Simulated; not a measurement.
# C₃H₁₀Si₂: trial inputs and their diagnosis

Aim: try 3 inputs for C₃H₁₀Si₂ as typed, read how each ends, and find what has to change.

Program: an electronic-structure code, Gaussian basis. Level of theory: the settings change from run to run. These are calculated values, not measurements.

### Step 1. The relaxed structure

The geometry comes from an earlier relaxation with PBE0-D4 in a triple-zeta def2 set; it is a stationary point, not always the lowest conformer.

SMILES `[SiH3]C1C[SiH2]C1`, 15 atoms, charge 0, spin multiplicity 1.

Atoms are counted from 1 here; the program's logs count them from 0.

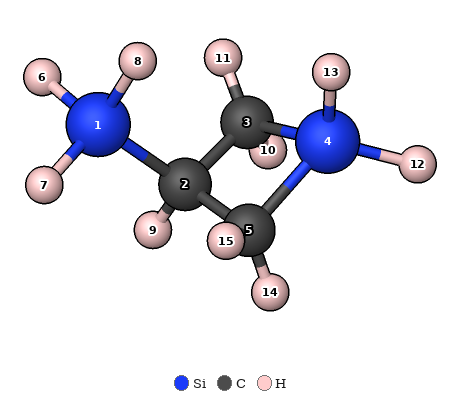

The geometry (silicon blue, carbon dark grey, hydrogen pink); atoms are numbered from 1 in the order of the file.

### Step 2. Attempt 1

in.yaml reads:

```yaml
crystal:
  periodic: [false, false, false]
  atoms:
    - {symbol: Si, position_ang: [-1.173119, 1.262982, 0.517590]}
    - {symbol: C, position_ang: [0.158494, 0.549507, -0.400947]}
    - {symbol: C, position_ang: [1.252263, 0.002349, 0.595370]}
    - {symbol: Si, position_ang: [0.465505, -1.517485, 0.056934]}
    - {symbol: C, position_ang: [-0.390992, -0.649774, -1.295468]}
    - {symbol: H, position_ang: [-0.702882, 2.336349, 1.421782]}
    - {symbol: H, position_ang: [-2.202237, 1.896448, -0.103968]}
    - {symbol: H, position_ang: [-1.618022, 0.392147, 1.617529]}
    - {symbol: H, position_ang: [0.565581, 1.412487, -0.970040]}
    - {symbol: H, position_ang: [2.338206, 0.280936, -0.043771]}
    - {symbol: H, position_ang: [1.376819, 0.251772, 1.627547]}
    - {symbol: H, position_ang: [1.644582, -2.660537, -0.363121]}
    - {symbol: H, position_ang: [-0.253350, -2.102213, 0.961922]}
    - {symbol: H, position_ang: [0.166868, -0.732173, -2.138740]}
    - {symbol: H, position_ang: [-1.315269, -0.706350, -1.269415]}
basis:
  gaussian: {orbitals: pcseg-2}
hamiltonian: {xc: {name: CCSD(T)}, pseudopotentials: {relativity: scalar}}
```

Run with:

```bash
> dft run in.yaml --threads 4 --pin off --events-out ev --progress --plain --max-ram 10444MiB
```

Log:

```text
Error: YAML parse error: error: line 21 column 19: hamiltonian.xc: no functional is named "CCSD(T)"; the names, which are not case-sensitive, are SVWN5, SPW92, PBE, PBE0, PBEsol, revPBE, revPBE0, RPBE, rPW86-PBE, HSE06, wPBEh, LC-wPBE, HISS, HF, BLYP, B3LYP, B3LYP5, BHLYP, CAM-B3LYP, r2SCAN, r2SCANh, r2SCAN0, r2SCAN50, B97, wB97, wB97X, wB97X-V, B97M-V, wB97M-V, B2PLYP, B2GP-PLYP, PBE0-DH, PBE-QIDH
  --> <input>:21:19
   |
19 | basis:
20 |   gaussian: {orbitals: pcseg-2}
21 | hamiltonian: {xc: {name: CCSD(T)}, pseudopotentials: {relativity: scalar}}
   |                   ^ hamiltonian.xc: no functional is named "CCSD(T)"; the names, which are not case-sensitive, are SVWN5, SPW92, PBE, PBE0, PBEsol, revPBE, revPBE0, RPBE, rPW86-PBE, HSE06, wPBEh, LC-wPBE, HISS, HF, BLYP, B3LYP, B3LYP5, BHLYP, CAM-B3LYP, r2SCAN, r2SCANh, r2SCAN0, r2SCAN50, B97, wB97, wB97X, wB97X-V, B97M-V, wB97M-V, B2PLYP, B2GP-PLYP, PBE0-DH, PBE-QIDH
```

Wall time 0.05 s (4 threads of Intel Xeon Platinum 8488C, shared host).

Diagnosis: The program refused the input. The method's name isn't one that the program takes here. Its coordinates are also moved off the relaxed structure (shortest distance 0.93 Å, against 1.09 Å), and have to be restored too. To mend it, set xc to hf, put the coupled-cluster method under correlation, and drop any dispersion key.

### Step 3. Attempt 2

in.yaml reads:

```yaml
crystal:
  periodic: [false, false, false]
  atoms:
    - {symbol: Si, position_ang: [-2.680758, 2.996614, 1.403510]}
    - {symbol: C, position_ang: [0.362800, 1.389417, -0.877491]}
    - {symbol: C, position_ang: [2.873076, 0.051292, 1.062571]}
    - {symbol: Si, position_ang: [1.327088, -3.685540, 0.144279]}
    - {symbol: C, position_ang: [-0.667122, -1.370922, -2.659690]}
    - {symbol: H, position_ang: [-1.570108, 5.490923, 3.211661]}
    - {symbol: H, position_ang: [-5.115887, 4.057633, -0.511871]}
    - {symbol: H, position_ang: [-3.874248, 0.706415, 3.421509]}
    - {symbol: H, position_ang: [1.165329, 3.150250, -2.313536]}
    - {symbol: H, position_ang: [5.037470, 0.407625, 0.078605]}
    - {symbol: H, position_ang: [2.970632, 0.788996, 3.344906]}
    - {symbol: H, position_ang: [3.372637, -6.021696, -0.908068]}
    - {symbol: H, position_ang: [-0.587983, -4.984024, 2.460993]}
    - {symbol: H, position_ang: [0.373604, -1.465977, -4.824768]}
    - {symbol: H, position_ang: [-3.034492, -1.622548, -2.968149]}
basis:
  gaussian: {orbitals: def2-TZVPP, point_charges: [{charge: 1.00, position_ang: [5.575, 0.161, 0.839]}]}
hamiltonian: {xc: {name: PBE0}, dispersion: d4}
scf: {lower_state_search: light}
```

Same command.

Log (excerpt; [...] marks lines left out):

```text
Functional definition: PBE0
  name "PBE0"
  cite "Adamo & Barone, J. Chem. Phys. 110, 6158 (1999) doi:10.1063/1.478522"
  cite "Perdew, Burke & Ernzerhof, Phys. Rev. Lett. 77, 3865 (1996) doi:10.1103/PhysRevLett.77.3865"
  parent pbe
[...]
1712 factors; their error is unknown
[...]
mean field -18963.62936969 eV, -696.9005253265 hartree, gradient 7.4e-6 eV, S^2 0.000000; 20 other end points of the search recorded, 0 dependent functions left out
reference -18963.62944035 eV, -696.9005279233 hartree; 28, 28 occupied and 289, 289 virtual orbitals, 1712 factors
Total energy: -18963.82600211 eV, -696.9077514347 hartree
```

Wall time 48 s (4 threads of Intel Xeon Platinum 8488C, shared host); peak memory 1.1 GiB.

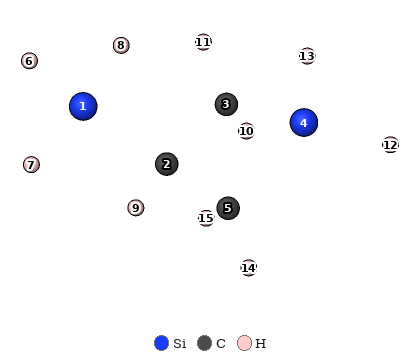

The geometry of this input.

What is wrong: It ended without an error, which proves nothing about the input. The geometry is stretched to more than twice its size. The shortest distance is 2.40 Å (C3–H11), against 1.09 Å in the relaxed molecule. Its energy is no property of the relaxed molecule. To mend it, use the relaxed coordinates, and remove the point charge.

### Step 4. Attempt 3

in.yaml reads:

```yaml
crystal:
  periodic: [false, false, false]
  atoms:
    - {symbol: Si, position_ang: [-1.218526, 1.362097, 0.637959]}
    - {symbol: C, position_ang: [0.164909, 0.631553, -0.398859]}
    - {symbol: C, position_ang: [1.305944, 0.023315, 0.482987]}
    - {symbol: Si, position_ang: [0.603222, -1.675246, 0.065582]}
    - {symbol: C, position_ang: [-0.303237, -0.623146, -1.208950]}
    - {symbol: H, position_ang: [-0.713686, 2.495874, 1.459846]}
    - {symbol: H, position_ang: [-2.325403, 1.844379, -0.232669]}
    - {symbol: H, position_ang: [-1.761022, 0.321098, 1.555231]}
    - {symbol: H, position_ang: [0.529695, 1.431932, -1.051607]}
    - {symbol: H, position_ang: [2.289759, 0.185284, 0.035730]}
    - {symbol: H, position_ang: [1.350287, 0.358635, 1.520412]}
    - {symbol: H, position_ang: [1.533017, -2.737135, -0.412758]}
    - {symbol: H, position_ang: [-0.267265, -2.265465, 1.118633]}
    - {symbol: H, position_ang: [0.169820, -0.666353, -2.193076]}
    - {symbol: H, position_ang: [-1.379315, -0.737522, -1.349159]}
basis:
  gaussian: {orbitals: "6-311G**", final_grid: {core_spheres: 20, valence_spheres: 16, degree: 47}}
hamiltonian: {xc: {name: PBE0}, dispersion: d3bjatm}
output: {forces: true}
```

The command is unchanged.

Log:

```text
Error: <dir> can't be read: No such file or directory (os error 2)
```

Run time: 0.05 s. Hardware: 4 threads of Intel Xeon Platinum 8488C, shared host.

Diagnosis: Nothing was computed: the input was turned down at the start. Its message: «<dir> can't be read: No such file or directory (os error 2)» The program finds no basis under the name given. Remedy: name a listed orbital basis.

### Step 5. Summary

| attempt | level | ended | cause | time |
| --- | --- | --- | --- | --- |
| 1 | CCSD(T)/pcseg-2 | refused | the method's name isn't one that the program takes here | 0.05 s |
| 2 | PBE0/def2-TZVPP | converged | the geometry is stretched to more than twice its size | 48 s |
| 3 | PBE0/6-311G** | refused | the program finds no basis under the name given | 0.05 s |

2 refused, 1 converged. A refusal costs next to no computing time. The dangerous case is the input that converges on a wrong geometry, charge, spin, basis or grid: often only a look at the input shows it.
